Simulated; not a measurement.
# LaTaO: from a guess to a relaxed structure, part 2 of 3

Aim: relax a trial structure of LaTaO and see where it ends.

DFT PBE, scalar-relativistic, plane waves, PAW. The steps go on from the part before.

## 4. Coarse relaxation

The input, input.yaml:

```yaml
crystal:
  lattice:
    - [4.08015168, 0.0, 0.0]
    - [-2.04007584, 3.533515, 0.0]
    - [0.0, 0.0, 4.2003759]
  atoms:
    - { symbol: La, position: [0.0, 0.0, 0.0] }
    - { symbol: Ta, position: [0.66666667, 0.33333333, 0.5] }
    - { symbol: O, position: [0.33333333, 0.66666667, 0.5] }
basis:
  ecutwfc: 420
kpoints:
  mp_grid: { grid: [6, 6, 4] }
hamiltonian:
  xc: pbe
scf:
  occupations: { method: gaussian, width: 0.1 }
  lower_state_search: "off"
output:
  forces: true
  stress: true
  eigenvalues: true
relax:
  adjacent_minimum: "off"
  f_tol: 0.04
  max_steps: 70
  cell: { stress_tol: 0.4 }
```

Started as:

```
> dft run input.yaml --threads 1 --pin off --max-ram 2560MiB --backend cpu --events-out ev --progress --plain --runs-dir out
```

The program printed:

```text
Warning: RAYON_NUM_THREADS=1 ignored (pool sized by the plan → 1); use --threads N
Engine: dft, aarch64-unknown-linux-gnu
Pseudopotentials: kind: paw
Pseudopotential: La, paw, valence charge 11, recommended cutoff 420 eV (normal), La.paw
Pseudopotential: Ta, paw, valence charge 13, recommended cutoff 420 eV (normal), Ta.paw
Pseudopotential: O, paw, valence charge 6, recommended cutoff 420 eV (normal), O.paw
Functional definition: PBE
  parameter kappa = 0.804
  parameter beta = 0.06672455060314922
  exchange = pbe_x(kappa = kappa, mu = beta*pi^2/3)
  correlation = pbe_c(beta = beta)
Crystal: 3 atoms, lattice volume = 60.558 Å³
Basis set: ecut = 420 eV, 1191 PW (Γ), exchange–correlation on 60×60×60 points (8 copies of the dense FFT grid, shifted against one another)
Bands: 19, of which v1, the nominal top of the filled ones, is band 15 counted from 1 (14 counted from 0)
Symmetry: 12 space group operations
Space group: P-6m2 (ITA 187), of the structure as read, at distance tolerance 3.9e-5 Å
k-points: 21 of 144 (time reversal used)
Non-local potential: La, projectors of the file, l = 0: 3, l = 1: 2, l = 2: 2, l = 3: 3
Non-local potential: Ta, projectors of the file, l = 0: 3, l = 1: 2, l = 2: 2, l = 3: 1
Non-local potential: O, projectors of the file, l = 0: 2, l = 1: 2, l = 2: 1
PAW form: soft (Blöchl's): semilocal exchange-correlation on the pseudo side does not see the compensation charge
PAW one-centre angular grid: La, 590 points (default); XC on 64 Gauss nodes
PAW one-centre angular grid: Ta, 590 points (default); XC on 64 Gauss nodes
PAW one-centre angular grid: O, 110 points (default); XC on 64 Gauss nodes
Initial density: superposition of atomic densities (neutral atoms: chi_scale 0, normalization atom), corrected by the library's trained network
Initial wavefunctions: pseudopotential atomic-orbital guess
Functional: x = pbe(κ = 0.804, μ = 0.2195149727645171), c = pbe(β = 0.06672455060314922)
SCF iter   1: F=—  HF=-16748.129674 eV  |F-HF|=—  |Δ(HF+E_count)|=         —  Δρ=9.76e-3  dr2=1.05e-1  ethr=1.77e-3  ⟨swp⟩=4.0  Hψ=1781  notcnv=0
preconditioner: auto → Kerker (q_TF=auto, 2.427 Å⁻¹)  [metal: Δε(μ)=0.060 eV  Ē_g=9.706 eV  σ=0.100 eV  W_gap=0.33  n_scr=20 (ndim 8)  ℏωp=21.3 eV  f_vac=0.000  D(μ)=2.39/eV (n_scr^D=20)]
SCF iter   2: F=—  HF=-16748.116076 eV  |F-HF|=—  |Δ(HF+E_count)|=   1.36e-2  Δρ=4.90e-3  dr2=1.97e-2  ethr=3.49e-4  ⟨swp⟩=2.2  Hψ=653  notcnv=0
SCF iter   3: F=—  HF=-16748.114268 eV  |F-HF|=—  |Δ(HF+E_count)|=   1.81e-3  Δρ=3.13e-3  dr2=6.40e-3  ethr=6.56e-5  ⟨swp⟩=2.0  Hψ=548  notcnv=0
SCF iter   4: F=—  HF=-16748.113383 eV  |F-HF|=—  |Δ(HF+E_count)|=   8.85e-4  Δρ=1.30e-3  dr2=1.55e-3  ethr=2.13e-5  ⟨swp⟩=2.0  Hψ=579  notcnv=0
SCF iter   5: F=—  HF=-16748.113132 eV  |F-HF|=—  |Δ(HF+E_count)|=   2.51e-4  Δρ=3.48e-4  dr2=6.43e-5  ethr=5.15e-6  ⟨swp⟩=2.0  Hψ=528  notcnv=0
SCF iter   6: F=—  HF=-16748.113133 eV  |F-HF|=—  |Δ(HF+E_count)|=   7.43e-7  Δρ=6.89e-5  dr2=3.63e-6  ethr=2.14e-7  ⟨swp⟩=2.2  Hψ=698  notcnv=0
SCF iter   7: F=—  HF=-16748.113136 eV  |F-HF|=—  |Δ(HF+E_count)|=   3.33e-6  Δρ=2.03e-5  dr2=4.78e-7  ethr=1.21e-8  ⟨swp⟩=2.0  Hψ=588  notcnv=0
SCF iter   8: F=-16748.113136 eV  HF=-16748.113136 eV  |F-HF|=1.48e-8  |Δ(HF+E_count)|=   3.25e-7  Δρ=7.45e-6  dr2=5.69e-8  ethr=3.33e-10  ⟨swp⟩=7.2  Hψ=1927  notcnv=0
SCF 1 converged in 8 iterations: F = -16748.113136 eV  dr2 = 5.69e-8
relax step   1: F+E_penalty+E_count = -16748.11313619 eV  Δ(F+E_penalty+E_count) = +0.000e0 eV  max|allowed force component| = 1.049e-16 eV/Å  Δτ_max = 0.0000 Å  P = -7.231 GPa  Ω = 60.558 Å³  (8 SCF iters, dr2 threshold 1.00e-7 eV, accepted)
Crystal: 3 atoms, lattice volume = 56.549 Å³
Basis set: ecut = 420 eV, 1119 PW (Γ), exchange–correlation on 60×60×60 points (8 copies of the dense FFT grid, shifted against one another)
Initial density: handed on by an earlier stage of this run
Initial wavefunctions: those handed on with the density
iter 1 solved again at ethr=3.84e-4 eV; its pass at ethr=3.10e-3 eV (dr2=1.15e-1 eV) is discarded
SCF iter   1: F=—  HF=-16748.603014 eV  |F-HF|=—  |Δ(HF+E_count)|=         —  Δρ=1.01e-2  dr2=1.14e-1  ethr=3.84e-4  ⟨swp⟩=1.2  Hψ=3417  notcnv=0
preconditioner: auto → Resta (q_TF=auto, 2.455 Å⁻¹)  ε∞=5.8  [insulator: Δε(μ)=0.156 eV  Ē_g=10.058 eV  σ=0.100 eV  W_gap=0.63  n_scr=20 (ndim 8)  ℏωp=22.1 eV  f_vac=0.000  D(μ)=1.74/eV (n_scr^D=8)  ε∞_Penn≈5.8]
SCF iter   2: F=—  HF=-16748.583076 eV  |F-HF|=—  |Δ(HF+E_count)|=   1.99e-2  Δρ=7.15e-3  dr2=2.56e-2  ethr=3.81e-4  ⟨swp⟩=2.0  Hψ=596  notcnv=0
preconditioner: auto → Kerker (q_TF=auto, 2.455 Å⁻¹)  [metal: Δε(μ)=0.067 eV  Ē_g=10.149 eV  σ=0.100 eV  W_gap=0.34  n_scr=20 (ndim 8)  ℏωp=22.1 eV  f_vac=0.000  D(μ)=1.72/eV (n_scr^D=8)]
SCF iter   3: F=—  HF=-16748.578957 eV  |F-HF|=—  |Δ(HF+E_count)|=   4.12e-3  Δρ=3.14e-3  dr2=1.15e-2  ethr=8.55e-5  ⟨swp⟩=2.0  Hψ=711  notcnv=0
SCF iter   4: F=—  HF=-16748.576495 eV  |F-HF|=—  |Δ(HF+E_count)|=   2.46e-3  Δρ=6.17e-4  dr2=1.24e-4  ethr=3.84e-5  ⟨swp⟩=2.1  Hψ=540  notcnv=0
SCF iter   5: F=—  HF=-16748.576530 eV  |F-HF|=—  |Δ(HF+E_count)|=   3.50e-5  Δρ=1.13e-4  dr2=7.09e-6  ethr=4.15e-7  ⟨swp⟩=2.0  Hψ=694  notcnv=0
SCF iter   6: F=—  HF=-16748.576533 eV  |F-HF|=—  |Δ(HF+E_count)|=   3.46e-6  Δρ=3.66e-5  dr2=1.08e-6  ethr=2.36e-8  ⟨swp⟩=2.1  Hψ=549  notcnv=0
SCF iter   7: F=-16748.576533 eV  HF=-16748.576533 eV  |F-HF|=2.59e-8  |Δ(HF+E_count)|=   3.50e-7  Δρ=1.19e-5  dr2=1.69e-7  ethr=1.00e-9  ⟨swp⟩=7.5  Hψ=2265  notcnv=0
SCF 2 converged in 7 iterations: F = -16748.576533 eV  dr2 = 1.69e-7
relax step   2: F+E_penalty+E_count = -16748.57653342 eV  Δ(F+E_penalty+E_count) = -4.634e-1 eV  max|allowed force component| = 9.560e-17 eV/Å  Δτ_max = 0.0000 Å  P = -1.460 GPa  Ω = 56.549 Å³  energy of the carried Pulay correction = +5.313e-3 eV  (7 SCF iters, dr2 threshold 3.00e-7 eV, accepted)
Crystal: 3 atoms, lattice volume = 55.754 Å³
Basis set: ecut = 420 eV, 1107 PW (Γ), exchange–correlation on 60×60×60 points (8 copies of the dense FFT grid, shifted against one another)
iter 1 solved again at ethr=2.35e-4 eV; its pass at ethr=3.10e-3 eV (dr2=7.06e-2 eV) is discarded
SCF iter   1: F=—  HF=-16748.839342 eV  |F-HF|=—  |Δ(HF+E_count)|=         —  Δρ=7.26e-3  dr2=6.98e-2  ethr=2.35e-4  ⟨swp⟩=1.6  Hψ=3613  notcnv=0
preconditioner: auto → Kerker (q_TF=auto, 2.461 Å⁻¹)  [metal: Δε(μ)=0.046 eV  Ē_g=10.296 eV  σ=0.100 eV  W_gap=0.26  n_scr=20 (ndim 8)  ℏωp=22.2 eV  f_vac=0.000  D(μ)=2.69/eV (n_scr^D=22)]
SCF iter   2: F=—  HF=-16748.829533 eV  |F-HF|=—  |Δ(HF+E_count)|=   9.81e-3  Δρ=4.26e-3  dr2=2.51e-2  ethr=2.33e-4  ⟨swp⟩=1.8  Hψ=428  notcnv=0
SCF iter   3: F=—  HF=-16748.823983 eV  |F-HF|=—  |Δ(HF+E_count)|=   5.55e-3  Δρ=1.86e-3  dr2=2.07e-3  ethr=8.38e-5  ⟨swp⟩=2.4  Hψ=619  notcnv=0
SCF iter   4: F=—  HF=-16748.823700 eV  |F-HF|=—  |Δ(HF+E_count)|=   2.83e-4  Δρ=8.00e-4  dr2=3.41e-4  ethr=6.90e-6  ⟨swp⟩=2.0  Hψ=636  notcnv=0
SCF iter   5: F=—  HF=-16748.823672 eV  |F-HF|=—  |Δ(HF+E_count)|=   2.76e-5  Δρ=2.83e-4  dr2=4.22e-5  ethr=1.14e-6  ⟨swp⟩=2.0  Hψ=588  notcnv=0
SCF iter   6: F=—  HF=-16748.823720 eV  |F-HF|=—  |Δ(HF+E_count)|=   4.72e-5  Δρ=6.58e-5  dr2=4.03e-6  ethr=1.41e-7  ⟨swp⟩=2.1  Hψ=635  notcnv=0
SCF iter   7: F=-16748.823722 eV  HF=-16748.823722 eV  |F-HF|=1.36e-8  |Δ(HF+E_count)|=   1.98e-6  Δρ=1.57e-5  dr2=1.96e-7  ethr=1.00e-9  ⟨swp⟩=6.8  Hψ=2514  notcnv=0
SCF 3 converged in 7 iterations: F = -16748.823722 eV  dr2 = 1.96e-7
relax step   3: F+E_penalty+E_count = -16748.82372157 eV  Δ(F+E_penalty+E_count) = -2.472e-1 eV  max|allowed force component| = 1.110e-16 eV/Å  Δτ_max = 0.0000 Å  P = +0.604 GPa  Ω = 55.754 Å³  energy of the carried Pulay correction = +6.196e-3 eV  (7 SCF iters, dr2 threshold 3.00e-7 eV, accepted)
[... from here on, the SCF cycles and remarks between the steps are left out ...]
relax step   4: F+E_penalty+E_count = -16748.97000911 eV  Δ(F+E_penalty+E_count) = -1.463e-1 eV  max|allowed force component| = 8.635e-17 eV/Å  Δτ_max = 0.0000 Å  P = +1.405 GPa  Ω = 55.928 Å³  energy of the carried Pulay correction = +5.698e-3 eV  (7 SCF iters, dr2 threshold 3.00e-7 eV, accepted)
relax step   5: F+E_penalty+E_count = -16749.07652368 eV  Δ(F+E_penalty+E_count) = -1.065e-1 eV  max|allowed force component| = 7.093e-17 eV/Å  Δτ_max = 0.0000 Å  P = +1.290 GPa  Ω = 56.765 Å³  energy of the carried Pulay correction = +4.252e-3 eV  (8 SCF iters, dr2 threshold 3.00e-7 eV, accepted)
relax step   6: F+E_penalty+E_count = -16749.16859151 eV  Δ(F+E_penalty+E_count) = -9.207e-2 eV  max|allowed force component| = 4.318e-17 eV/Å  Δτ_max = 0.0000 Å  P = +1.186 GPa  Ω = 57.564 Å³  energy of the carried Pulay correction = +2.869e-3 eV  (8 SCF iters, dr2 threshold 3.00e-7 eV, accepted)
relax step   7: F+E_penalty+E_count = -16749.22780267 eV  Δ(F+E_penalty+E_count) = -5.921e-2 eV  max|allowed force component| = 1.696e-17 eV/Å  Δτ_max = 0.0000 Å  P = +1.807 GPa  Ω = 57.813 Å³  energy of the carried Pulay correction = +2.250e-3 eV  (8 SCF iters, dr2 threshold 3.00e-7 eV, accepted)
relax step   8: F+E_penalty+E_count = -16749.18805411 eV  Δ(F+E_penalty+E_count) = +3.975e-2 eV  max|allowed force component| = 4.318e-17 eV/Å  Δτ_max = 0.0000 Å  P = -4.997 GPa  Ω = 61.172 Å³  energy of the carried Pulay correction = -2.500e-3 eV  (8 SCF iters, dr2 threshold 3.00e-7 eV, rejected (line search))
relax step   9: F+E_penalty+E_count = -16749.23199645 eV  Δ(F+E_penalty+E_count) = -4.194e-3 eV  max|allowed force component| = 2.776e-17 eV/Å  Δτ_max = 0.0000 Å  P = +0.031 GPa  Ω = 58.647 Å³  energy of the carried Pulay correction = +1.033e-3 eV  (10 SCF iters, accepted)
relax step  10: F+E_penalty+E_count = -16749.41880198 eV  Δ(F+E_penalty+E_count) = -1.868e-1 eV  max|allowed force component| = 2.313e-17 eV/Å  Δτ_max = 0.0000 Å  P = +2.756 GPa  Ω = 58.647 Å³  stress off target by 7.76e0 GPa  SCF on the basis re-selected at this cell (its energy is not comparable with the rows above)  (7 SCF iters)
relax step  11: F+E_penalty+E_count = -16749.46687536 eV  Δ(F+E_penalty+E_count) = -4.807e-2 eV  max|allowed force component| = 1.484e-17 eV/Å  Δτ_max = 0.0000 Å  P = +2.317 GPa  Ω = 59.296 Å³  energy of the carried Pulay correction = -8.828e-4 eV  (6 SCF iters, dr2 threshold 3.00e-7 eV, accepted)
relax step  12: F+E_penalty+E_count = -16749.51899613 eV  Δ(F+E_penalty+E_count) = -5.212e-2 eV  max|allowed force component| = 3.701e-17 eV/Å  Δτ_max = 0.0000 Å  P = +1.320 GPa  Ω = 60.462 Å³  energy of the carried Pulay correction = -2.450e-3 eV  (6 SCF iters, dr2 threshold 3.00e-7 eV, accepted)
relax step  13: F+E_penalty+E_count = -16749.55512385 eV  Δ(F+E_penalty+E_count) = -3.613e-2 eV  max|allowed force component| = 3.701e-17 eV/Å  Δτ_max = 0.0000 Å  P = +0.672 GPa  Ω = 61.798 Å³  energy of the carried Pulay correction = -4.203e-3 eV  (7 SCF iters, dr2 threshold 3.00e-7 eV, accepted)
relax step  14: F+E_penalty+E_count = -16749.55916421 eV  Δ(F+E_penalty+E_count) = -4.040e-3 eV  max|allowed force component| = 1.850e-17 eV/Å  Δτ_max = 0.0000 Å  P = +0.131 GPa  Ω = 62.674 Å³  energy of the carried Pulay correction = -5.333e-3 eV  (6 SCF iters, dr2 threshold 3.00e-7 eV, accepted)
relax step  15: F+E_penalty+E_count = -16749.57850845 eV  Δ(F+E_penalty+E_count) = -1.934e-2 eV  max|allowed force component| = 3.701e-17 eV/Å  Δτ_max = 0.0000 Å  P = +0.531 GPa  Ω = 62.674 Å³  stress off target by 8.33e-1 GPa  SCF on the basis re-selected at this cell (its energy is not comparable with the rows above)  (7 SCF iters)
relax step  16: F+E_penalty+E_count = -16749.57932853 eV  Δ(F+E_penalty+E_count) = -8.201e-4 eV  max|allowed force component| = 1.311e-17 eV/Å  Δτ_max = 0.0000 Å  P = +0.123 GPa  Ω = 63.160 Å³  energy of the carried Pulay correction = -6.563e-4 eV  (6 SCF iters, dr2 threshold 3.00e-7 eV, accepted)
iter 1 solved again at ethr=1.43e-7 eV; its pass at ethr=3.10e-3 eV (dr2=4.30e-5 eV) is discarded
SCF iter   1: F=—  HF=-16749.579999 eV  |F-HF|=—  |Δ(HF+E_count)|=         —  Δρ=1.02e-4  dr2=4.32e-7  ethr=1.43e-7  ⟨swp⟩=3.7  Hψ=3075  notcnv=0
preconditioner: auto → Kerker (q_TF=auto, 2.410 Å⁻¹)  [metal: Δε(μ)=0.088 eV  Ē_g=9.353 eV  σ=0.100 eV  W_gap=0.42  n_scr=22 (ndim 8)  ℏωp=19.8 eV  f_vac=0.000  D(μ)=3.71/eV (n_scr^D=36)]
SCF iter   2: F=—  HF=-16749.580072 eV  |F-HF|=—  |Δ(HF+E_count)|=   7.31e-5  Δρ=5.14e-5  dr2=1.27e-7  ethr=1.44e-9  ⟨swp⟩=2.0  Hψ=700  notcnv=0
SCF iter   3: F=—  HF=-16749.580078 eV  |F-HF|=—  |Δ(HF+E_count)|=   6.12e-6  Δρ=1.83e-5  dr2=2.52e-8  ethr=4.22e-10  ⟨swp⟩=2.3  Hψ=546  notcnv=0
SCF iter   4: F=—  HF=-16749.580079 eV  |F-HF|=—  |Δ(HF+E_count)|=   8.06e-7  Δρ=1.74e-6  dr2=2.85e-9  ethr=8.38e-11  ⟨swp⟩=2.0  Hψ=611  notcnv=0
SCF iter   5: F=-16749.580079 eV  HF=-16749.580079 eV  |F-HF|=7.31e-10  |Δ(HF+E_count)|=  4.55e-10  Δρ=9.45e-7  dr2=7.25e-10  ethr=6.40e-12  ⟨swp⟩=5.8  Hψ=1648  notcnv=0
SCF 17 converged in 5 iterations: F = -16749.580079 eV  dr2 = 7.25e-10
relax step  17: F+E_penalty+E_count = -16749.58007906 eV  Δ(F+E_penalty+E_count) = -7.505e-4 eV  max|allowed force component| = 3.392e-17 eV/Å  Δτ_max = 0.0000 Å  P = +0.128 GPa  Ω = 63.160 Å³  stress off target by 1.47e-1 GPa  SCF on the basis re-selected at this cell (its energy is not comparable with the rows above)  (5 SCF iters)
basis re-selected at this cell: Δ(F+E_penalty+E_count) = -7.505e-4 eV, ΔP = +0.006 GPa vs the last step (what re-selecting the basis moved, of the pressure what is left beyond the Pulay correction that the steps carried, after the strain that the cell walked since its last selection, with what the two solves' SCF thresholds leave and, on support functions, any second-order correction that the steps lacked; it is no measure of the basis error at this ecutwfc). This SCF's stress stands 1.47e-1 GPa from its target on what of the cell is left free (relax.cell.stress_tol is 4.00e-1 GPa) and its largest allowed force component is 3.39e-17 eV/Å (relax.f_tol is 4.00e-2 eV/Å): within both
SCF converged after 5 iterations
Free energy (F): -16749.580079 eV
Harris-Foulkes:  -16749.580079 eV  (|F-HF|=7.31e-10)
Internal energy: -16749.561530 eV  (E = F + TS)
E sigma→0 (E₀):  -16749.570804 eV
Entropy (-TS):   -0.018549 eV (-6.183 meV/atom)
Fermi energy:    13.383338 eV
--- Per-component energies (eV) ---
  E_band       = -206.586308
  E_kinetic    = 734.389694
  E_local      = -1707.611203  (includes V_loc(G=0)·N_el)
  E_nonlocal   = 157.066990
  E_hartree    = 632.489915
  E_xc         = -430.624953
  E_vxc        = -444.608807  (∫ρ·V_xc dr)
  E_paw        = -13970.259959  (= ΣΔE_a)
  E_vpaw       = -210.805896  (= ΣTr[D̂ρ^β])
  E_aug_tail   = 0.002529  (compensation charges beyond the density's cutoff)
  E_ewald      = -2165.014543
  E_smearing   = -0.018549  (= −TS)
  E_closure    = 0.000000  (closes the sum)
  Σ components = -16749.580079   (vs F -16749.580079, Δ=0.00e0)
--- Forces (eV/Å), atoms counted from 1 ---
  atom   1  La     0.00000000    -0.00000000     0.00000000
  atom   2  Ta     0.00000000     0.00000000     0.00000000
  atom   3  O     -0.00000000     0.00000000     0.00000000
  max |Σ_I F_I| component: 3.70e-17 eV/Å
--- Stress (GPa, compression-positive) ---
        0.119083       0.000000       0.000000
        0.000000       0.119083       0.000000
        0.000000       0.000000       0.146906
  P = ⅓ Tr σ = 0.1284 GPa (1.284 kbar)
--- Band table (eV; the first three rows and the last of 21) ---
  k-point 0: bands = ["-55.7031", "-22.2551", "-22.2551", "-22.0575", "-19.3141", "-8.2092", "-3.1343", "-2.0093", "-2.0093", "5.0667", "5.0667", "7.2294", "9.6794", "12.2215", "14.1633", "14.1633", "14.4621", "14.9431", "15.0821"]
  k-point 1: bands = ["-55.7031", "-22.2551", "-22.2551", "-22.0586", "-19.3116", "-8.2159", "-3.1289", "-2.0092", "-2.0092", "5.0646", "5.0646", "7.0390", "10.3385", "12.2540", "14.0825", "14.0825", "14.0928", "14.7416", "15.2940"]
  k-point 2: bands = ["-55.7031", "-22.2550", "-22.2550", "-22.0598", "-19.3091", "-8.2227", "-3.1235", "-2.0091", "-2.0091", "5.0621", "5.0621", "6.8891", "11.5612", "11.7336", "13.9103", "14.0143", "14.0143", "14.2316", "14.8098"]
  k-point 20: bands = ["-55.6923", "-22.5638", "-22.4115", "-22.0270", "-18.9724", "-7.2824", "-3.4196", "-3.4012", "-2.7175", "5.4685", "6.5347", "7.0150", "11.3551", "11.6565", "11.6917", "13.5655", "14.6602", "14.8948", "15.1198"]
--- Relaxed structure (14 steps of the walk, 13 accepted, 3 SCFs on fresh bases) ---
  F+E_penalty+E_count = -16749.58007906 eV   max|allowed force component| = 3.392e-17 eV/Å   (the final SCF, on the basis selected at the relaxed cell)
  cell:  # Å, volume = 63.1597 Å³
    - [3.4749353013852176, -2.6680772207833455e-34, 0.0]
    - [-1.7374676506926088, 3.009382247506933, 0.0]
    - [0.0, 0.0, 6.039711814619645]
  atoms:
    - { symbol: La, position: [-1.599874440030194e-33, -2.822129595853831e-33, 0.0] }
    - { symbol: Ta, position: [0.6666666666666666, 0.33333333333333326, 0.49999999999999994] }
    - { symbol: O, position: [0.33333333333333326, 0.6666666666666665, 0.49999999999999994] }
```

Wall time 55 s (1 thread of Arm Neoverse V2, shared host); peak memory 0.34 GiB.

Step by step:

| step | energy from step 1 (eV/cell) | largest force component (eV/Å) | pressure (GPa) | volume (Å³) |
| --- | --- | --- | --- | --- |
| 1 | 0.0000 | 0.0000 | -7.23 | 60.56 |
| 2 | -0.4634 | 0.0000 | -1.46 | 56.55 |
| 3 | -0.7106 | 0.0000 | 0.60 | 55.75 |
| 4 | -0.8569 | 0.0000 | 1.41 | 55.93 |
| 5 | -0.9634 | 0.0000 | 1.29 | 56.76 |
| 6 | -1.0555 | 0.0000 | 1.19 | 57.56 |
| 7 | -1.1147 | 0.0000 | 1.81 | 57.81 |
| 8 | -1.0749 | 0.0000 | -5.00 | 61.17 |
| 9 | -1.1189 | 0.0000 | 0.03 | 58.65 |
| 10 | -1.3057 | 0.0000 | 2.76 | 58.65 |
| 11 | -1.3537 | 0.0000 | 2.32 | 59.30 |
| 12 | -1.4059 | 0.0000 | 1.32 | 60.46 |
| 13 | -1.4420 | 0.0000 | 0.67 | 61.80 |
| 14 | -1.4460 | 0.0000 | 0.13 | 62.67 |
| 15 | -1.4654 | 0.0000 | 0.53 | 62.67 |
| 16 | -1.4662 | 0.0000 | 0.12 | 63.16 |
| 17 | -1.4669 | 0.0000 | 0.13 | 63.16 |

Step 1 is the start. Steps 10, 15, 17 each repeat the geometry before them on a plane-wave basis chosen anew, so the energy can jump there without any move. Step 8 was tried and not accepted.

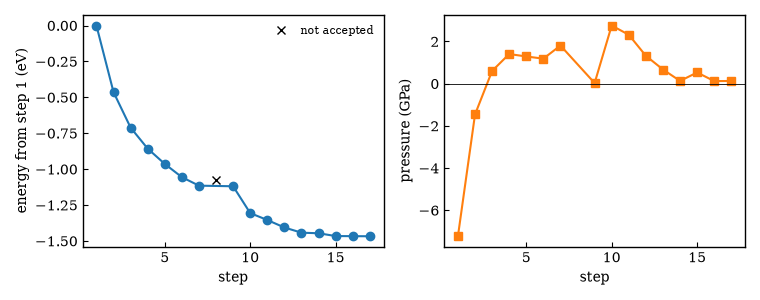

Energy and pressure along the relaxation.

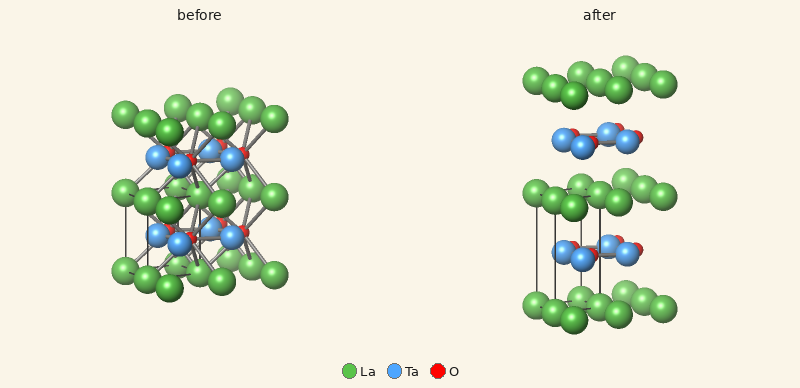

Before and after, at one scale.

|  | before | after | change |
| --- | --- | --- | --- |
| a (Å) | 4.080 | 3.475 | -14.8 % |
| b (Å) | 4.080 | 3.475 | -14.8 % |
| c (Å) | 4.200 | 6.040 | +43.8 % |
| volume (Å³/atom) | 20.19 | 21.05 | +4.3 % |
| shortest distance (Å) | 2.356 | 2.006 | -14.8 % |
| space group (0.01 Å) | P-6m2 | P-6m2 | same |

The run keeps the 12 symmetry operations of the start, so it could not have lowered the symmetry.

[end of part 2 of 3]
